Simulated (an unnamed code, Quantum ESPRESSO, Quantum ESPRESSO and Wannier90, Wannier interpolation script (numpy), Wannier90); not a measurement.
## Berry curvature and Hall response of MnAs

Aim: the intrinsic anomalous Hall and Nernst conductivities of MnAs, and how far they are converged.

Calculated with Quantum ESPRESSO and Wannier90; PBE, plane waves, spinors with spin–orbit coupling; Wannier interpolation.

The database entry behind the starting cell differs from later determinations by our own check (0.1 to 0.3 % short, probably kX units), so it need not match the best structure at ambient conditions.

## Step 1: The structure

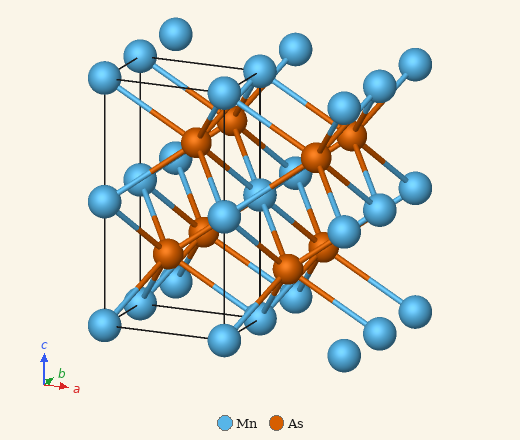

The cell as given, slightly off an axis (manganese blue, arsenic orange). 2×2×1 cells are drawn. Bonds to atoms that aren't drawn are left out. Some periodic images of atoms are drawn too.

The cell is taken from the Crystallography Open Database. 

## Step 2: SCF on spinors

Without spin–orbit coupling the anomalous Hall conductivity of a collinear magnet vanishes, so the run uses two-component states. It also sets the energy scale for the windows of the Wannier step. With the coupling on, the direction of the moments lowers the symmetry and decides which components may be finite.

Starting order: parallel moments, majority spin along (1.00, 0.00, 0.00).

Input file scf.in:

```
&control
  calculation = 'scf', prefix = 'w', outdir = './tmp', pseudo_dir = './pseudo'
/
&system
  ibrav = 0, nat = 4, ntyp = 2
  ecutwfc = 82
  occupations = 'smearing', smearing = 'fd', degauss = 0.003675
  nbnd = 91
  noncolin = .true., lspinorb = .true.
  starting_magnetization(1) = 0.350, angle1(1) = 90.0000, angle2(1) = 0.0000
/
&electrons
  conv_thr = 1e-09, mixing_beta = 0.4, mixing_mode = 'plain', electron_maxstep = 100
/
CELL_PARAMETERS angstrom
 3.71000000 0.00000000 0.00000000
 -1.85500000 3.21295425 0.00000000
 0.00000000 0.00000000 5.69100000
ATOMIC_SPECIES
 Mn 1.0 Mn.upf
 As 1.0 As.upf
ATOMIC_POSITIONS crystal
 Mn 0.00000000 0.00000000 0.00000000
 Mn 0.00000000 0.00000000 0.50000000
 As 0.33333333 0.66666667 0.25000000
 As 0.66666667 0.33333333 0.75000000
K_POINTS automatic
 7 7 4 0 0 0
```

Started as:

```console
$ OMP_NUM_THREADS=1 mpirun -n 4 pw.x -nk 4 -in scf.in > scf.out
```

Log:

```text
[excerpt: banner, timings and solver notes left out]
Program PWSCF v.7.5 starts
     bravais-lattice index     =            0
     lattice parameter (alat)  =       7.0109  a.u.
     unit-cell volume          =     457.7872 (a.u.)^3
     number of atoms/cell      =            4
     number of atomic types    =            2
     number of electrons       =        60.00
     number of Kohn-Sham states=           91
     kinetic-energy cutoff     =      82.0000  Ry
     charge density cutoff     =     328.0000  Ry
     scf convergence threshold =      1.0E-09
     mixing beta               =       0.4000
     number of iterations used =            8  plain     mixing
     Exchange-correlation= PBE
                           (   1   4   3   4   0   0   0)
     Noncollinear calculation with spin-orbit
     celldm(1)=   7.010884  celldm(2)=   0.000000  celldm(3)=   0.000000
     celldm(4)=   0.000000  celldm(5)=   0.000000  celldm(6)=   0.000000
     crystal axes: (cart. coord. in units of alat)
               a(1) = (   1.000000   0.000000   0.000000 )
               a(2) = (  -0.500000   0.866025   0.000000 )
               a(3) = (   0.000000   0.000000   1.533962 )
     reciprocal axes: (cart. coord. in units 2 pi/alat)
               b(1) = (  1.000000  0.577350 -0.000000 )
               b(2) = (  0.000000  1.154701  0.000000 )
               b(3) = (  0.000000 -0.000000  0.651907 )
     PseudoPot. # 1 for Mn read from file:
     ./pseudo/Mn.upf
     Pseudo is Norm-conserving + core correction, Zval = 15.0
     Generated using ONCVPSP code by D. R. Hamann
     PseudoPot. # 2 for As read from file:
     ./pseudo/As.upf
     Pseudo is Norm-conserving + core correction, Zval = 15.0
     Generated using ONCVPSP code by D. R. Hamann
     atomic species   valence    mass     pseudopotential
     Mn               15.00     1.00000     Mn( 1.00)
     As               15.00     1.00000     As( 1.00)
      8 Sym. Ops., with inversion, found ( 4 have fractional translation)
   Cartesian axes
     site n.     atom                  positions (alat units)
         1        Mn     tau(   1) = (   0.0000000   0.0000000   0.0000000  )
         2        Mn     tau(   2) = (   0.0000000   0.0000000   0.7669811  )
         3        As     tau(   3) = (  -0.0000000   0.5773503   0.3834906  )
         4        As     tau(   4) = (   0.5000000   0.2886751   1.1504717  )
     number of k points=    48  Fermi-Dirac smearing, width (Ry)=  0.0037
                       cart. coord. in units 2pi/alat
[... cut ...]
     7.7797   8.1910   8.2821   8.6304   8.6990   9.2192   9.5481   9.6891
    10.1538  10.2909  10.7989  10.8301  10.9836  11.0802  11.1218  11.3737
    11.5378  11.7230  12.1192  12.7753  13.6305  14.0763  14.3435  14.4417
    14.5311  14.6631  14.7396  15.0331  15.3177  15.4939  16.4247  16.8166
    17.8487  18.9614  20.0874  20.6414  21.3204  21.5153  21.7923  22.0231
    22.5047  22.8149  22.9422  23.2554  24.2478  24.5227  24.5953  25.1037
    26.0603  26.3750  27.6608
          k = 0.5714-0.0000 0.3260 (  5756 PWs)   bands (ev):
   -67.5536 -67.5536 -64.2630 -64.2630 -36.9128 -36.9128 -36.6169 -36.6169
   -35.9558 -35.9558 -33.2484 -33.2484 -32.8695 -32.8695 -32.5118 -32.5118
   -22.6803 -22.6803 -22.6693 -22.6693 -22.6611 -22.6611 -22.6590 -22.6590
   -21.9583 -21.9583 -21.9504 -21.9504 -21.9422 -21.9422 -21.9313 -21.9313
   -21.9283 -21.9283 -21.9262 -21.9262   2.6352   2.6352   2.7117   2.7117
     8.0274   8.0274   8.3692   8.3692   9.0168   9.0168   9.4498   9.4498
     9.8392   9.8392  10.8050  10.8050  11.2845  11.2845  11.3419  11.3419
    11.6532  11.6532  12.1614  12.1614  13.9137  13.9137  14.3379  14.3379
    14.6643  14.6643  15.1924  15.1924  15.9572  15.9572  17.3861  17.3861
    19.0422  19.0422  19.6643  19.6643  20.5142  20.5142  21.2244  21.2244
    22.4084  22.4084  22.9028  22.9028  23.4575  23.4575  23.8006  23.8006
    26.7210  26.7210  27.0821
     the Fermi energy is    13.5363 ev
!    total energy              =    -859.85225974 Ry
     estimated scf accuracy    <          6.0E-10 Ry
     smearing contrib. (-TS)   =      -0.00127039 Ry
     internal energy E=F+TS    =    -859.85098936 Ry
     The total energy is F=E-TS. E is the sum of the following terms:
     one-electron contribution =    -401.07679269 Ry
     hartree contribution      =     231.79945383 Ry
     xc contribution           =    -168.38365274 Ry
     ewald contribution        =    -522.18999775 Ry
     total magnetization       =     6.43     0.00     0.00 Bohr mag/cell
     absolute magnetization    =     7.23 Bohr mag/cell
     convergence has been achieved in  11 iterations
     XML data file, charge density, pseudopotentials, collected wavefunctions
     Called by init_run:
     Called by electrons:
     Called by c_bands:
     Called by *egterg:
     Called by h_psi:
                                        0.00s GPU  (     603 calls)
     General routines
     Parallel routines
=------------------------------------------------------------------------------=
   JOB DONE.
=------------------------------------------------------------------------------=
=------------------------------------------------------------------------------=
   JOB DONE.
=------------------------------------------------------------------------------=
```

It took 5.5 min on 4 MPI ranks of Arm Neoverse V1, shared host.

Numbers from this step:

* Fermi energy: 13.54 eV
* magnetization: 6.43, 0, 0 μB
* absolute magnetization: 7.23 μB

Spin moment in the sphere by atom:

```
atom  x (μB)  y (μB)  z (μB)  size
 Mn1    3.24    0.00    0.00  3.24
 Mn2    3.24    0.00    0.00  3.24
 As3   -0.13    0.00    0.00  0.13
 As4   -0.13    0.00    0.00  0.13
```

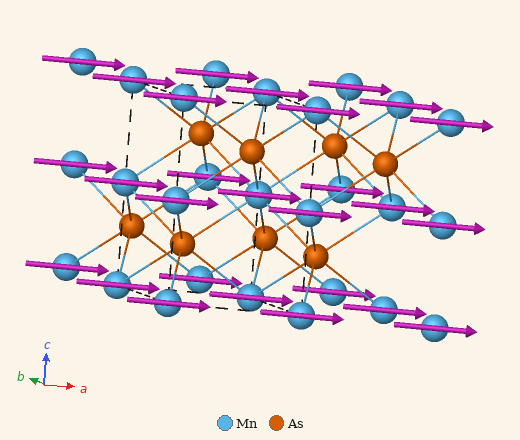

Spin moment in the sphere as arrows, the longest 3.24 μB. Bonds to atoms that aren't drawn are left out. 2×2×1 cells are drawn. Some periodic images of atoms are drawn too.

The run ends ferromagnetic, in the typed pattern.

## Step 3: Reference path

A path that lies mostly off the mesh serves as the test of the interpolation.

Input file bands.in:

```
&control
  calculation = 'bands', prefix = 'w', outdir = './tmp', pseudo_dir = './pseudo', verbosity = 'low'
/
&system
  ibrav = 0, nat = 4, ntyp = 2
  ecutwfc = 82
  occupations = 'smearing', smearing = 'fd', degauss = 0.003675
  nbnd = 91
  noncolin = .true., lspinorb = .true.
  starting_magnetization(1) = 0.350, angle1(1) = 90.0000, angle2(1) = 0.0000
/
&electrons
  conv_thr = 1e-09, mixing_beta = 0.4, mixing_mode = 'plain', electron_maxstep = 100, diago_full_acc = .true.
/
CELL_PARAMETERS angstrom
 3.71000000 0.00000000 0.00000000
 -1.85500000 3.21295425 0.00000000
 0.00000000 0.00000000 5.69100000
ATOMIC_SPECIES
 Mn 1.0 Mn.upf
 As 1.0 As.upf
ATOMIC_POSITIONS crystal
 Mn 0.00000000 0.00000000 0.00000000
 Mn 0.00000000 0.00000000 0.50000000
 As 0.33333333 0.66666667 0.25000000
 As 0.66666667 0.33333333 0.75000000
K_POINTS crystal_b
6
 0.00000000 0.00000000 0.00000000 10
 0.50000000 -0.00000000 0.00000000 10
 0.33333333 0.33333333 0.00000000 10
 0.00000000 0.00000000 0.00000000 10
 0.00000000 0.00000000 0.50000000 10
 0.50000000 -0.00000000 0.50000000 10
```

Started as:

```console
$ OMP_NUM_THREADS=1 mpirun -n 4 pw.x -nk 4 -in bands.in > bands.out
```

Log:

```text
[excerpt: banner, timings and solver notes left out]
[banner, memory and clock lines left out]
     bravais-lattice index     =            0
     lattice parameter (alat)  =       7.0109  a.u.
     unit-cell volume          =     457.7872 (a.u.)^3
     number of atoms/cell      =            4
     number of atomic types    =            2
     number of electrons       =        60.00
     number of Kohn-Sham states=           91
     kinetic-energy cutoff     =      82.0000  Ry
     charge density cutoff     =     328.0000  Ry
     Exchange-correlation= PBE
[...]
7.4762   7.4762   7.7620   7.7620   9.8507   9.8507   9.9230   9.9230
    10.8696  10.8696  11.0749  11.0749  11.0941  11.0941  11.1960  11.1960
    11.4568  11.4568  13.5038  13.5038  13.9099  13.9099  14.5731  14.5731
    14.6868  14.6868  14.7459  14.7459  15.6666  15.6666  16.5671  16.5671
    17.5585  17.5585  18.0683  18.0683  19.9554  19.9554  20.9092  20.9092
    23.6169  23.6169  24.2204  24.2204  25.3086  25.3086  25.9535  25.9535
    27.7205  27.7205  27.9155
     XML data file, pseudopotentials, collected wavefunctions
                                        0.00s GPU  (     785 calls)
                                        0.00s GPU  (     785 calls)
```

It took 5.1 min on 4 MPI ranks.

## Step 4: Non-self-consistent run

This interface needs every point of a uniform mesh, without symmetry, and many empty states for the outer window.

Input file nscf.in:

```
&control
  calculation = 'nscf', prefix = 'w', outdir = './tmp', pseudo_dir = './pseudo', verbosity = 'low'
/
&system
  ibrav = 0, nat = 4, ntyp = 2
  ecutwfc = 82
  occupations = 'smearing', smearing = 'fd', degauss = 0.003675
  nbnd = 142
  noncolin = .true., lspinorb = .true.
  starting_magnetization(1) = 0.350, angle1(1) = 90.0000, angle2(1) = 0.0000
  nosym = .true., noinv = .true.
/
&electrons
  conv_thr = 1e-09, mixing_beta = 0.4, mixing_mode = 'plain', electron_maxstep = 100, diago_full_acc = .true.
/
CELL_PARAMETERS angstrom
 3.71000000 0.00000000 0.00000000
 -1.85500000 3.21295425 0.00000000
 0.00000000 0.00000000 5.69100000
ATOMIC_SPECIES
 Mn 1.0 Mn.upf
 As 1.0 As.upf
ATOMIC_POSITIONS crystal
 Mn 0.00000000 0.00000000 0.00000000
 Mn 0.00000000 0.00000000 0.50000000
 As 0.33333333 0.66666667 0.25000000
 As 0.66666667 0.33333333 0.75000000
K_POINTS crystal
48
 0.0000000000 0.0000000000 0.0000000000 0.02083333
 0.0000000000 0.0000000000 0.3333333333 0.02083333
 0.0000000000 0.0000000000 0.6666666667 0.02083333
 ... (the rest of the uniform mesh)
```

Started as:

```console
$ OMP_NUM_THREADS=1 mpirun -n 4 pw.x -nk 4 -in nscf.in > nscf.out
```

Log:

```text
[excerpt: banner, timings and solver notes left out]
[banner, memory and clock lines left out]
     bravais-lattice index     =            0
     lattice parameter (alat)  =       7.0109  a.u.
     unit-cell volume          =     457.7872 (a.u.)^3
     number of atoms/cell      =            4
     number of atomic types    =            2
     number of electrons       =        60.00
     number of Kohn-Sham states=          142
     kinetic-energy cutoff     =      82.0000  Ry
     charge density cutoff     =     328.0000  Ry
[...]
33.3548  33.7604  34.7284  34.9966  35.0089  35.0135  35.1769  35.3127
    35.7654  36.3467  37.0638  37.2397  37.3694  37.5198  37.9927  38.0958
    38.4203  38.7710  38.9253  39.2079  39.7395  40.0582  40.1783  40.3496
    40.6609  40.8610  41.9187  42.0441  42.1276  42.1603  42.3629  42.7811
    43.3783  43.5072  43.5957  43.7402  43.7794  44.1945
     the Fermi energy is    13.5760 ev
     (compare with:    13.5363 eV, computed in scf)
     XML data file, pseudopotentials, collected wavefunctions
                                        0.00s GPU  (     646 calls)
                                        0.00s GPU  (     646 calls)
```

The job ended after 7.4 min (4 MPI ranks).

## Step 5: Overlaps, projections and spin matrices

Overlaps between neighbouring points give spreads and the position operator; the spin matrices serve the spin current.

Input file pw2wan.in:

```
&inputpp
  outdir = './tmp', prefix = 'w', seedname = 'w'
  write_mmn = .true., write_amn = .true., write_spn = .true., spn_formatted = .true.
/
```

Started as:

```console
$ OMP_NUM_THREADS=1 mpirun -n 4 pw2wannier90.x -in pw2wan.in > pw2wannier90.out
```

Log:

```text
[excerpt: banner, timings and solver notes left out]
[banner, memory and clock lines left out]
     Reading nscf_save data
     ./tmp/w.save/
     IMPORTANT: XC functional enforced from input :
     Exchange-correlation= PBE
                           (   1   4   3   4   0   0   0)
     Any further DFT definition will be discarded
     Please, verify this is what you really want
     Reading collected, re-writing distributed wavefunctions
      Spin CASE ( non-collinear )
  Wannier mode is: standalone
  -----------------
  *** Reading nnkp
  -----------------
[...]
0.000000    0.000000    0.000000  1  1  1    1.000000
[... cut ...]
  *** Compute  A projections
  Number of local k points =       48
  AMN calculated
  ---------------
  *** Compute  M
  ---------------
  Number of local k points =       48
  MMN calculated
  ------------------
  *** Compute  Spin
  ------------------
  Number of local k points =       48
  SPIN calculated
  *** Orbital terms are not computed
  *** SHC terms are not computed
  ----------------
  *** Write bands
  ----------------
  *** Plot info is not printed
  *** Parity info is not printed
  ------------
  *** Stop pp
  ------------
     Internal routines:
     Internal routines:
```

The job ended after 72 s (4 MPI ranks).

## Step 6: Wannier90

The subspace is chosen for smoothness across the zone with the frozen states kept; with no localisation steps the functions are the projections of the trial orbitals on that subspace.

Input file w.win:

```
num_wann = 52
num_bands = 106
exclude_bands = 1-36
dis_win_max = 44.14
dis_froz_max = 16.54
dis_num_iter = 100
dis_conv_tol = 1e-7
dis_mix_ratio = 0.8
num_iter = 0
conv_tol = 1e-6
conv_window = 4
num_print_cycles = 50
guiding_centres = true
spinors = true
spn_formatted = true
write_u_matrices = true
begin projections
f=0.000000,0.000000,0.000000:s;p;d
f=0.000000,0.000000,0.500000:s;p;d
f=0.333333,0.666667,0.250000:s;p
f=0.666667,0.333333,0.750000:s;p
end projections
begin unit_cell_cart
ang
 3.71000000 0.00000000 0.00000000
 -1.85500000 3.21295425 0.00000000
 0.00000000 0.00000000 5.69100000
end unit_cell_cart
begin atoms_frac
Mn 0.00000000 0.00000000 0.00000000
Mn 0.00000000 0.00000000 0.50000000
As 0.33333333 0.66666667 0.25000000
As 0.66666667 0.33333333 0.75000000
end atoms_frac
mp_grid = 4 4 3
begin kpoints
 0.0000000000 0.0000000000 0.0000000000
 0.0000000000 0.0000000000 0.3333333333
 0.0000000000 0.0000000000 0.6666666667
 ... (the rest of the uniform mesh)
end kpoints
```

Started as:

```console
$ OMP_NUM_THREADS=1 mpirun -n 4 wannier90.x w > wannier90.out
```

Log:

```text
[excerpt: banners, tables of k-points and intermediate centres left out]
                                    SYSTEM
                                    ------
                              Lattice Vectors (Ang)
                    a_1     3.710000   0.000000   0.000000
                    a_2    -1.855000   3.212954   0.000000
                    a_3     0.000000   0.000000   5.691000
                   Unit Cell Volume:      67.83706  (Ang^3)
                        Reciprocal-Space Vectors (Ang^-1)
                    b_1     1.693581   0.977789  -0.000000
                    b_2     0.000000   1.955579   0.000000
                    b_3     0.000000  -0.000000   1.104056
 *----------------------------------------------------------------------------*
 |   Site       Fractional Coordinate          Cartesian Coordinate (Ang)     |
 +----------------------------------------------------------------------------+
 | mn   1   0.00000   0.00000   0.00000   |    0.00000   0.00000   0.00000    |
 | mn   2   0.00000   0.00000   0.50000   |    0.00000   0.00000   2.84550    |
 | as   1   0.33333   0.66667   0.25000   |   -0.00000   2.14197   1.42275    |
 | as   2   0.66667   0.33333   0.75000   |    1.85500   1.07098   4.26825    |
 *----------------------------------------------------------------------------*
                                ------------
                                K-POINT GRID
                                ------------
             Grid size =  4 x  4 x  3      Total points =   48
 *---------------------------------- MAIN ------------------------------------*
 |  Number of Wannier Functions               :                52             |
[... cut ...]
  WF centre and spread   20  (  0.000000,  0.000000,  2.845500 )     2.05184383
  WF centre and spread   21  (  0.000000, -0.000000,  2.845500 )     2.32080825
  WF centre and spread   22  ( -0.000000,  0.000000,  2.845500 )     2.32080825
  WF centre and spread   23  ( -0.000000, -0.000000,  2.845500 )     2.16359424
  WF centre and spread   24  ( -0.000000, -0.000000,  2.845500 )     2.16359423
  WF centre and spread   25  ( -0.000000, -0.000000,  2.845500 )     2.16360700
  WF centre and spread   26  ( -0.000000,  0.000000,  2.845500 )     2.16360700
  WF centre and spread   27  (  0.000000,  0.000000,  2.845500 )     0.67084979
  WF centre and spread   28  (  0.000000,  0.000000,  2.845500 )     0.67084979
  WF centre and spread   29  ( -0.000000, -0.000000,  2.845500 )     0.68300350
  WF centre and spread   30  ( -0.000000, -0.000000,  2.845500 )     0.68300350
  WF centre and spread   31  (  0.000000, -0.000000,  2.845500 )     0.68299643
  WF centre and spread   32  ( -0.000000,  0.000000,  2.845500 )     0.68299643
  WF centre and spread   33  (  0.000000,  0.000000,  2.845500 )     0.69092785
  WF centre and spread   34  (  0.000000, -0.000000,  2.845500 )     0.69092786
  WF centre and spread   35  ( -0.000000, -0.000000,  2.845500 )     0.69094130
  WF centre and spread   36  ( -0.000000, -0.000000,  2.845500 )     0.69094130
  WF centre and spread   37  ( -0.000017,  2.141980,  1.422750 )     1.11397402
  WF centre and spread   38  ( -0.000017,  2.141980,  1.422750 )     1.11397402
  WF centre and spread   39  ( -0.000001,  2.141973,  1.422750 )     1.41259107
  WF centre and spread   40  ( -0.000001,  2.141973,  1.422750 )     1.41259107
  WF centre and spread   41  (  0.000016,  2.025776,  1.422750 )     1.45294807
  WF centre and spread   42  (  0.000016,  2.025776,  1.422750 )     1.45294807
  WF centre and spread   43  ( -0.000001,  2.261893,  1.422750 )     1.45312286
  WF centre and spread   44  ( -0.000001,  2.261893,  1.422750 )     1.45312286
  WF centre and spread   45  (  1.855017,  1.070974,  4.268250 )     1.11397402
  WF centre and spread   46  (  1.855017,  1.070974,  4.268250 )     1.11397402
  WF centre and spread   47  (  1.855001,  1.070981,  4.268250 )     1.41259107
  WF centre and spread   48  (  1.855001,  1.070981,  4.268250 )     1.41259107
  WF centre and spread   49  (  1.854984,  1.187178,  4.268250 )     1.45294806
  WF centre and spread   50  (  1.854984,  1.187178,  4.268250 )     1.45294806
  WF centre and spread   51  (  1.855001,  0.951061,  4.268250 )     1.45312285
  WF centre and spread   52  (  1.855001,  0.951061,  4.268250 )     1.45312285
  Sum of centres and spreads ( 14.840000, 25.703634, 96.747000 )    70.20483286
         Spreads (Ang^2)       Omega I      =    41.808263340
        ================       Omega D      =     0.006830823
                               Omega OD     =    28.389738753
    Final Spread (Ang^2)       Omega Total  =    70.204832915
 Writing checkpoint file w.chk... done
 *---------------------------------------------------------------------------*
 |                               PLOTTING                                    |
 *---------------------------------------------------------------------------*
 *===========================================================================*
 *===========================================================================*
 All done: wannier90 exiting
```

Numbers from this step:

| Quantity | Value |
| --- | --- |
| gauge-invariant spread | 41.81 Å² |
| diagonal spread | 0.006831 Å² |
| off-diagonal spread | 28.39 Å² |
| total spread | 70.20 Å² |

(Part 1 of 4 ends here.)

[Logs and program files are shortened in this print: banners, set-up blocks, solver, clock and traceback lines can be left out without a mark of their own.]

[Logs are printed without paths, hosts, clocks, repeated set-up lines and the standing remarks that a program may print on its own settings, such as how far it seeks lower states.]

[Hosts, paths, dates, database ids (printed as entryN), source tags and the programs' standing remarks are cut or masked in the printed files.]

[Where a cell is said to come from a database of computed structures, the database is the Materials Project.]

[Lattice constants of own cells that a recipe calls measured were typed without a cited source.]
